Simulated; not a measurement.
# How fast states decay through Ga2S3, part 2 of 2

Wanted: the complex bands of Ga2S3 across its gap.

PBE DFT, plane waves, PAW files (the session's first sound run).

So far, gap on the k-mesh (eV): step 2 (the bulk crystal and its band edges) 1.49; step 3 (complex bands) 1.49; step 5 (band edges under strain, strain -0.01) 1.57.

## 6. Complex bands under strain, strain -0.01

This step: PBE DFT, plane waves, PAW files; complex bands by layer matching along the plane's normal.

The complex bands of the strained cell.

Contents of input.yaml:

```yaml
crystal:
  lattice:
    - [5.34610492, 0.0, 0.0]
    - [0.0, 3.67267552, 0.0]
    - [2.67305246, 1.83633776, 5.5149130872]
  atoms:
    - { symbol: Ga, position: [0.83357921, 0.84094487, 0.31811026] }
    - { symbol: Ga, position: [0.15168947, 0.15905513, 0.68188974] }
    - { symbol: S, position: [0.09252334, 0.33424717, 0.33150566] }
    - { symbol: S, position: [0.424029, 0.66575283, 0.66849434] }
    - { symbol: S, position: [0.74817997, 0.0, 0.0] }
kpoints:
  mp_grid: { grid: [7, 7, 7] }
scf:
  occupations: { method: fixed }
hamiltonian:
  xc: pbe
output:
  eigenvalues: true
  transmission:
    leads: [[0, 0]]
    kpoints: [[0.0, 0.0], [0.5, 0.0]]
    e_range: [-1.0, 2.56]
    de: 0.06
```

Run with:

```
$ dft run input.yaml --threads 2 --pin off --max-ram 4096MiB --backend cpu --events-out ev --progress --plain --runs-dir out
```

Numbers of over 12 decimals in the logs are rounded to 6 here.

Output:

```text
[...]
Crystal: 5 atoms, lattice volume = 108.283 Å³
Basis set: ecut = 420 eV, 2117 PW (Γ)
Bands: 27, of which v1, the nominal top of the filled ones, is band 22 counted from 1 (21 counted from 0)
Symmetry: 4 space group operations
[...]
k-points: 64 of 343 (time reversal used)
[...]
SCF iter   1: F=—  HF=-10275.501377 eV  |F-HF|=—  |Δ(HF+E_count)|=         —  Δρ=1.01e-3  dr2=1.22e-3  ethr=1.77e-3  ⟨swp⟩=4.9  Hψ=6434  notcnv=0  defer=187
[...]
SCF iter   6: F=-10275.501961 eV  HF=-10275.501960 eV  |F-HF|=1.04e-7  |Δ(HF+E_count)|=   3.77e-7  Δρ=7.66e-6  dr2=6.46e-8  ethr=2.27e-10  ⟨swp⟩=6.2  Hψ=7885  notcnv=0
SCF 1 converged in 6 iterations: F = -10275.501961 eV  dr2 = 6.46e-8
[...]
transmission: 7 of 14 steps passed
transmission: 14 of 14 steps passed
SCF converged after 6 iterations
Free energy (F): -10275.501961 eV
[...]
Internal energy: -10275.501961 eV  (E = F + TS)
E sigma→0 (E₀):  -10275.501961 eV
Fermi energy:    5.811146 eV
[...]
--- Band table (eV; the first three rows and the last of 64) ---
  k-point 0: bands = [... 18 lower, 3.6404, 4.7996, 4.8336, 5.6809, 7.3834, 8.4708, 10.0509, 10.9668, ... 1 higher]
  k-point 1: bands = [... 18 lower, 3.7019, 4.3926, 4.7207, 5.7052, 7.6219, 8.3990, 10.0621, 10.9162, ... 1 higher]
  k-point 2: bands = [... 18 lower, 3.6420, 3.8198, 4.4005, 5.7624, 7.9452, 8.2756, 9.3285, 10.8009, ... 1 higher]
  k-point 63: bands = [... 18 lower, 2.5736, 3.8911, 4.3215, 4.6109, 8.1764, 8.8439, 10.1406, 11.0995, ... 1 higher]
--- Transmission ---
  basis      : 169 plane waves across, 7 finite elements along
  points     : 2, as listed
[...]
crystal 0  : S3Ga2, at the sites [0, 0], period 5.5149 Å: whole cells are its period
[...]
channels       : 0.000000e0 a spin
[...]
slowest decay  : 0.1875 /Å at (0.0000, 0.0000)
```

Run time: 32 s. Hardware: 2 threads of Intel Xeon Platinum 8488C (Sapphire Rapids), shared host; peak memory 0.62 GiB; 37 s of CPU time.

This step gave:

* level to which the leads are filled: 0.7861 eV from the Fermi level
* decay constant at the filling level, zone centre: 0.1875 Å⁻¹
* decay constant at the filling level, slowest listed point: 0.1875 Å⁻¹

K parallel (0, 0); values up to 1.5 1/Å, a degenerate pair printed once or twice; energies at which all values exceed this have no row. The Im kz of the slowest decaying states by energy, zero at the highest filled level on the SCF mesh:

| energy (eV) | decay 1 (Å⁻¹) | decay 2 (Å⁻¹) | decay 3 (Å⁻¹) | decay 4 (Å⁻¹) |
| --- | --- | --- | --- | --- |
| -1.0000 | 0.0248 | 0.268 | 0.635 | 0.754 |
| -0.7600 | 0.112 | 0.222 | 0.277 | 0.650 |
| -0.5200 | 0.149 | 0.282 | 0.323 | 0.528 |
| -0.2200 | 0.176 | 0.284 | 0.285 | 0.424 |
| 0.0200 | 0.104 | 0.189 | 0.284 | 0.503 |
| 0.2600 | 0.195 | 0.281 | 0.374 | 0.612 |
| 0.5000 | 0.196 | 0.276 | 0.457 | 0.695 |
| 0.7400 | 0.190 | 0.268 | 0.505 | 0.687 |
| 0.9800 | 0.176 | 0.258 | 0.537 | 0.675 |
| 1.2200 | 0.149 | 0.245 | 0.558 | 0.659 |
| 1.5200 | 0.0655 | 0.225 | 0.577 | 0.631 |
| 1.7600 | 0.202 | 0.586 | 0.597 | 0.627 |
| 2.0000 | 0.171 | 0.526 | 0.592 | 0.620 |
| 2.2400 | 0.0308 | 0.343 | 0.444 | 0.594 |
| 2.4800 | 0.0401 | 0.334 | 0.593 | 0.699 |

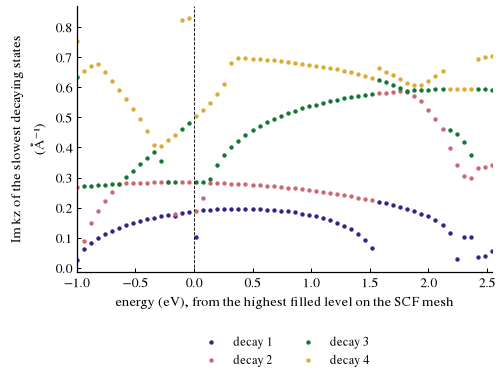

Im kz of the slowest decaying states, plotted against energy.

K parallel (0.5, 0); values up to 1.5 1/Å, a degenerate pair printed once or twice; energies at which all values exceed this have no row. Im kz of the slowest decaying states against energy, zero at the highest filled level on the SCF mesh:

| energy (eV) | decay 1 (Å⁻¹) | decay 2 (Å⁻¹) | decay 3 (Å⁻¹) | decay 4 (Å⁻¹) |
| --- | --- | --- | --- | --- |
| -1.0000 | 0.307 | 0.383 | 0.622 | 1.34 |
| -0.7600 | 0.315 | 0.415 | 0.594 | 1.32 |
| -0.5200 | 0.321 | 0.434 | 0.542 | 1.29 |
| -0.2200 | 0.316 | 0.325 | 0.446 | 1.26 |
| 0.0200 | 0.326 | 0.449 | 0.535 | 1.23 |
| 0.2600 | 0.324 | 0.446 | 0.59 | 1.20 |
| 0.5000 | 0.321 | 0.437 | 0.620 | 1.17 |
| 0.7400 | 0.317 | 0.424 | 0.638 | 1.14 |
| 0.9800 | 0.310 | 0.404 | 0.649 | 1.11 |
| 1.2200 | 0.302 | 0.377 | 0.655 | 1.08 |
| 1.5200 | 0.29 | 0.326 | 0.657 | 1.03 |
| 1.7600 | 0.260 | 0.281 | 0.655 | 0.996 |
| 2.0000 | 0.103 | 0.276 | 0.651 | 0.957 |
| 2.2400 | 0.0754 | 0.287 | 0.644 | 0.915 |
| 2.4800 | 0.0363 | 0.300 | 0.635 | 0.869 |

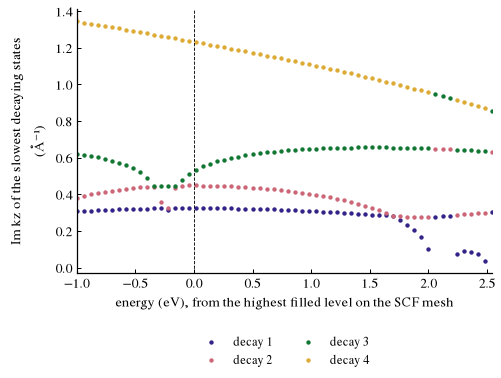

Im kz of the slowest decaying states against energy.

At the listed wavevectors the last open channel is at -0.04 eV and the next at +1.58 eV on the grid. At +0.80 eV, the grid energy nearest the filling level (the middle of the gap on the SCF mesh), the slowest state at the listed wavevectors decays with κ = 0.188 Å⁻¹, its amplitude falling by e over 5.3 Å; the first such run, plane (010), gave 0.185 Å⁻¹.

## 7. Band edges under strain, k-mesh 6×6×6, strain 0.01

This step: PBE DFT, plane waves, PAW files.

The edges again under strain +0.01, with the ions at fixed fractions.

input.yaml: that of step 6 with these lines changed.

```diff
@@ -4,3 +4,3 @@
     - [0.0, 3.67267552, 0.0]
-    - [2.67305246, 1.83633776, 5.5149130872]
+    - [2.67305246, 1.83633776, 5.6263254728]
   atoms:
@@ -12,3 +12,4 @@
 kpoints:
-  mp_grid: { grid: [7, 7, 7] }
+  mp_grid: { grid: [6, 6, 6] }
+  band_path: { path: [VBM, CBM], npoints: 30 }
 scf:
@@ -19,6 +20 @@
   eigenvalues: true
-  transmission:
-    leads: [[0, 0]]
-    kpoints: [[0.0, 0.0], [0.5, 0.0]]
-    e_range: [-1.0, 2.56]
-    de: 0.06
```

Output:

```text
[...]
Crystal: 5 atoms, lattice volume = 110.470 Å³
Basis set: ecut = 420 eV, 2133 PW (Γ)
Bands: 27, of which v1, the nominal top of the filled ones, is band 22 counted from 1 (21 counted from 0)
Symmetry: 4 space group operations
[...]
k-points: 46 of 216 (time reversal used)
[...]
SCF iter   1: F=—  HF=-10275.535940 eV  |F-HF|=—  |Δ(HF+E_count)|=         —  Δρ=1.03e-3  dr2=1.55e-3  ethr=1.77e-3  ⟨swp⟩=4.9  Hψ=4614  notcnv=0  defer=136
[...]
SCF iter   6: F=-10275.536637 eV  HF=-10275.536637 eV  |F-HF|=1.15e-7  |Δ(HF+E_count)|=   2.14e-7  Δρ=8.04e-6  dr2=6.39e-8  ethr=2.27e-10  ⟨swp⟩=6.2  Hψ=5617  notcnv=0
SCF 1 converged in 6 iterations: F = -10275.536637 eV  dr2 = 6.39e-8
[...]
SCF converged after 6 iterations
Free energy (F): -10275.536637 eV
[...]
Internal energy: -10275.536637 eV  (E = F + TS)
E sigma→0 (E₀):  -10275.536637 eV
Fermi energy:    5.670414 eV
[...]
--- Band table (eV; the first three rows and the last of 46) ---
  k-point 0: bands = [... 18 lower, 3.4306, 4.5085, 4.6296, 5.5530, 7.0760, 8.2519, 9.7529, 10.7447, ... 1 higher]
  k-point 1: bands = [... 18 lower, 3.4995, 4.0159, 4.4736, 5.5809, 7.3933, 8.1689, 9.5785, 10.5204, ... 1 higher]
  k-point 2: bands = [... 18 lower, 3.2594, 3.6164, 4.0517, 5.6395, 7.7753, 8.0284, 8.6076, 10.6169, ... 1 higher]
  k-point 45: bands = [... 18 lower, 2.7944, 3.5138, 3.8851, 4.3448, 8.0441, 8.8048, 10.2087, 10.4999, ... 1 higher]
```

The job ended after 22 s (2 threads; peak memory 0.43 GiB; 25 s of CPU time).

This step gave:

| Quantity | Value |
| --- | --- |
| free energy | -10275.5366 eV |
| Fermi energy | 5.670 eV |
| gap on the k-mesh | 1.406 eV |
| gap on path | 1.406 eV, by band count; negative where bands overlap |
| direct gap on path | 1.523 eV |
| edge places on path | 0, 0.5584 1/A along the path |

Electronic bands along the path, in eV, zero at the Fermi level (highest filled level under fixed occupations); v1 is the highest filled band, c1 the lowest empty one:

| point | v4 | v3 | v2 | v1 | c1 | c2 | c3 | c4 |
| --- | --- | --- | --- | --- | --- | --- | --- | --- |
| VBM | -2.19 | -2.07 | -2.00 | 0.00 | 2.20 | 2.36 | 2.37 | 4.88 |
| CBM | -2.24 | -1.16 | -1.04 | -0.12 | 1.41 | 2.58 | 4.08 | 5.07 |

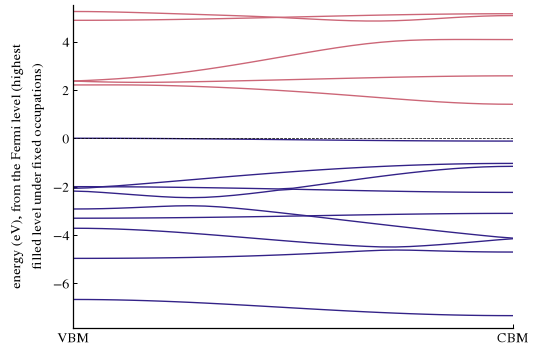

Electronic bands along the path; lines of filled and empty bands in two colours.

The searched edges give 1.41 eV, as on the mesh.

For the gap on the k-mesh, step 5 gave 1.57 eV; this run, with strain 0.01 and k-mesh 6×6×6, gives 1.41 eV.

## 8. Complex bands under strain, k-mesh 6×6×6, strain 0.01

This step: PBE DFT, plane waves, PAW files; complex bands by layer matching along the plane's normal.

The complex bands of the strained cell.

input.yaml: that of step 7 with these lines changed.

```diff
@@ -13,3 +13,2 @@
   mp_grid: { grid: [6, 6, 6] }
-  band_path: { path: [VBM, CBM], npoints: 30 }
 scf:
@@ -20 +19,6 @@
   eigenvalues: true
+  transmission:
+    leads: [[0, 0]]
+    kpoints: [[0.0, 0.0], [0.5, 0.0]]
+    e_range: [-1.0, 2.41]
+    de: 0.06
```

Output:

```text
[...]
Crystal: 5 atoms, lattice volume = 110.470 Å³
Basis set: ecut = 420 eV, 2133 PW (Γ)
Bands: 27, of which v1, the nominal top of the filled ones, is band 22 counted from 1 (21 counted from 0)
Symmetry: 4 space group operations
[...]
k-points: 46 of 216 (time reversal used)
[...]
SCF iter   1: F=—  HF=-10275.535940 eV  |F-HF|=—  |Δ(HF+E_count)|=         —  Δρ=1.03e-3  dr2=1.55e-3  ethr=1.77e-3  ⟨swp⟩=4.9  Hψ=4614  notcnv=0  defer=136
[...]
SCF iter   6: F=-10275.536637 eV  HF=-10275.536637 eV  |F-HF|=1.15e-7  |Δ(HF+E_count)|=   2.14e-7  Δρ=8.04e-6  dr2=6.39e-8  ethr=2.27e-10  ⟨swp⟩=6.2  Hψ=5617  notcnv=0
SCF 1 converged in 6 iterations: F = -10275.536637 eV  dr2 = 6.39e-8
[...]
transmission: 7 of 14 steps passed
transmission: 14 of 14 steps passed
SCF converged after 6 iterations
Free energy (F): -10275.536637 eV
[...]
Internal energy: -10275.536637 eV  (E = F + TS)
E sigma→0 (E₀):  -10275.536637 eV
Fermi energy:    5.670414 eV
[...]
--- Band table (eV; the first three rows and the last of 46) ---
  k-point 0: bands = [... 18 lower, 3.4306, 4.5085, 4.6296, 5.5530, 7.0760, 8.2519, 9.7529, 10.7447, ... 1 higher]
  k-point 1: bands = [... 18 lower, 3.4995, 4.0159, 4.4736, 5.5809, 7.3933, 8.1689, 9.5785, 10.5204, ... 1 higher]
  k-point 2: bands = [... 18 lower, 3.2594, 3.6164, 4.0517, 5.6395, 7.7753, 8.0284, 8.6076, 10.6169, ... 1 higher]
  k-point 45: bands = [... 18 lower, 2.7944, 3.5138, 3.8851, 4.3448, 8.0441, 8.8048, 10.2087, 10.4999, ... 1 higher]
--- Transmission ---
  basis      : 169 plane waves across, 7 finite elements along
  points     : 2, as listed
[...]
crystal 0  : S3Ga2, at the sites [0, 0], period 5.6263 Å: whole cells are its period
[...]
channels       : 0.000000e0 a spin
[...]
slowest decay  : 0.1825 /Å at (0.0000, 0.0000)
```

Elapsed: 26 s, on 2 threads; peak memory 0.61 GiB.

Numbers from this step:

* level to which the leads are filled: 0.7028 eV from the Fermi level
* decay constant at the filling level, zone centre: 0.1825 Å⁻¹
* decay constant at the filling level, slowest listed point: 0.1825 Å⁻¹

K parallel (0, 0); values up to 1.5 1/Å, a degenerate pair printed once or twice; energies at which all values exceed this have no row. Im kz of the slowest decaying states against energy, zero at the highest filled level on the SCF mesh:

| energy (eV) | decay 1 (Å⁻¹) | decay 2 (Å⁻¹) | decay 3 (Å⁻¹) | decay 4 (Å⁻¹) |
| --- | --- | --- | --- | --- |
| -1.0000 | 0.0928 | 0.282 | 0.673 | 0.769 |
| -0.7600 | 0.139 | 0.243 | 0.287 | 0.667 |
| -0.5200 | 0.165 | 0.290 | 0.331 | 0.549 |
| -0.2200 | 0.185 | 0.290 | 0.314 | 0.420 |
| 0.0200 | 0.138 | 0.193 | 0.287 | 0.487 |
| 0.2600 | 0.195 | 0.282 | 0.393 | 0.566 |
| 0.5000 | 0.191 | 0.274 | 0.474 | 0.706 |
| 0.7400 | 0.179 | 0.264 | 0.520 | 0.697 |
| 0.9800 | 0.156 | 0.251 | 0.550 | 0.684 |
| 1.2200 | 0.113 | 0.235 | 0.571 | 0.668 |
| 1.5200 | 0.209 | 0.587 | 0.639 | 0.676 |
| 1.7600 | 0.182 | 0.595 | 0.607 | 0.617 |
| 2.0000 | 0.144 | 0.551 | 0.571 | 0.600 |
| 2.2400 | 0.0591 | 0.351 | 0.441 | 0.600 |

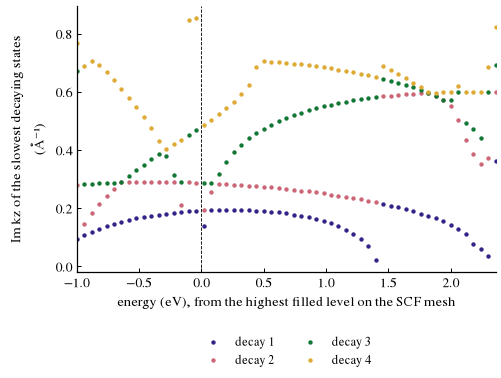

Im kz of the slowest decaying states, plotted against energy.

K parallel (0.5, 0); values up to 1.5 1/Å, a degenerate pair printed once or twice; energies at which all values exceed this have no row. The Im kz of the slowest decaying states by energy, zero at the highest filled level on the SCF mesh:

| energy (eV) | decay 1 (Å⁻¹) | decay 2 (Å⁻¹) | decay 3 (Å⁻¹) | decay 4 (Å⁻¹) |
| --- | --- | --- | --- | --- |
| -1.0000 | 0.334 | 0.390 | 0.647 | 1.35 |
| -0.7600 | 0.338 | 0.421 | 0.619 | 1.33 |
| -0.5200 | 0.339 | 0.439 | 0.569 | 1.30 |
| -0.2200 | 0.249 | 0.339 | 0.450 | 1.27 |
| 0.0200 | 0.337 | 0.451 | 0.551 | 1.24 |
| 0.2600 | 0.333 | 0.446 | 0.606 | 1.21 |
| 0.5000 | 0.328 | 0.437 | 0.635 | 1.18 |
| 0.7400 | 0.321 | 0.421 | 0.652 | 1.15 |
| 0.9800 | 0.312 | 0.399 | 0.663 | 1.12 |
| 1.2200 | 0.301 | 0.368 | 0.668 | 1.09 |
| 1.5200 | 0.286 | 0.306 | 0.669 | 1.04 |
| 1.7600 | 0.214 | 0.277 | 0.667 | 1.01 |
| 2.0000 | 0.282 | 0.662 | 0.967 | - |
| 2.2400 | 0.0783 | 0.300 | 0.655 | 0.925 |

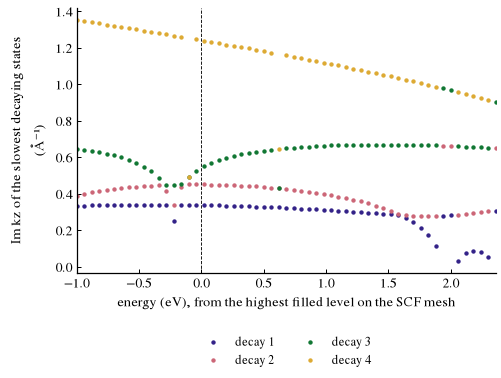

Im kz of the slowest decaying states against energy.

At the listed wavevectors the last open channel is at -0.04 eV and the next at +1.46 eV on the grid. At +0.68 eV, the grid energy nearest the filling level (the middle of the gap on the SCF mesh), the slowest state at the listed wavevectors decays with κ = 0.182 Å⁻¹, its amplitude falling by e over 5.5 Å; the first such run, plane (010), gave 0.185 Å⁻¹.

## 9. The same cell, other settings

This step: PBE DFT, plane waves, PAW files; complex bands by layer matching along the plane's normal; changed: output.transmission.leads = [[0, 2], [1, 4]], scf.max_iter = 100.

This run repeats an earlier one, its twin (the complex run, plane (010)), with two settings changed (output.transmission.leads, scf.max_iter; files written aside). The setting was drawn as a possible misstep, on purpose. Where the input is shown as a difference, that is against the step before, not the twin.

input.yaml: that of step 8 with these lines changed.

```diff
@@ -4,3 +4,3 @@
     - [0.0, 3.67267552, 0.0]
-    - [2.67305246, 1.83633776, 5.6263254728]
+    - [2.67305246, 1.83633776, 5.57061928]
   atoms:
@@ -12,5 +12,6 @@
 kpoints:
-  mp_grid: { grid: [6, 6, 6] }
+  mp_grid: { grid: [7, 7, 7] }
 scf:
   occupations: { method: fixed }
+  max_iter: 100
 hamiltonian:
@@ -20,5 +21,5 @@
   transmission:
-    leads: [[0, 0]]
+    leads: [[0, 2], [1, 4]]
     kpoints: [[0.0, 0.0], [0.5, 0.0]]
-    e_range: [-1.0, 2.41]
+    e_range: [-1.0, 2.49]
     de: 0.06
```

Output:

```text
Error: inconsistent input (output.transmission.leads, crystal): the sites of the lead [0, 2] differ in their species, or no multiple of their step up to half the cell repeats the moments and Hubbard potentials there.
List the leads and leave barriers out. Name each by two sites of one ion a step apart, counted from 0. A search, which can't tell a lead from a barrier or a film with its gap, finds:
  [4, 4]  S3Ga2, period 5.5706 Å from a height of 5.38 Å
```

Elapsed: 0.06 s, on 2 threads; peak memory 0.12 GiB.

The program refused the input before any cycle.

The program's message: “Error: inconsistent input (output.transmission.leads, crystal): the sites of the lead [0, 2] differ in their species, or no multiple of their step up to half the cell repeats the moments and Hubbard p …”

The change that led to it: output.transmission.leads = [[0, 2], [1, 4]].

## 10. What came out

```yaml
band_gap: 1.49 eV
least_decay_constant_at_mid_gap_normal_to_010: 0.185 Å⁻¹
least_decay_constant_on_a_mesh_normal_to_010: 0.185 Å⁻¹
least_decay_constant_strain_minus_0p01: 0.188 Å⁻¹
least_decay_constant_strain_plus_0p01: 0.182 Å⁻¹
```

What this shows: With PBE, the slowest decay at the wavevectors tried is κ = 0.185 Å⁻¹, normal to (010). Through such a film the transmission near mid-gap falls as exp(−2κd), a factor of ten every 6.2 Å. A free electron under a barrier of half the gap would need a mass of 0.18 mₑ to decay at this rate. A semilocal functional narrows gaps, so real decay constants are likely larger.

[Logs are printed without paths, hosts, clocks, repeated set-up lines and the standing remarks that a program may print on its own settings, such as how far it seeks lower states.]

[Hosts, paths, dates, database ids (printed as entryN), source tags and the programs' standing remarks are cut or masked in the printed files.]
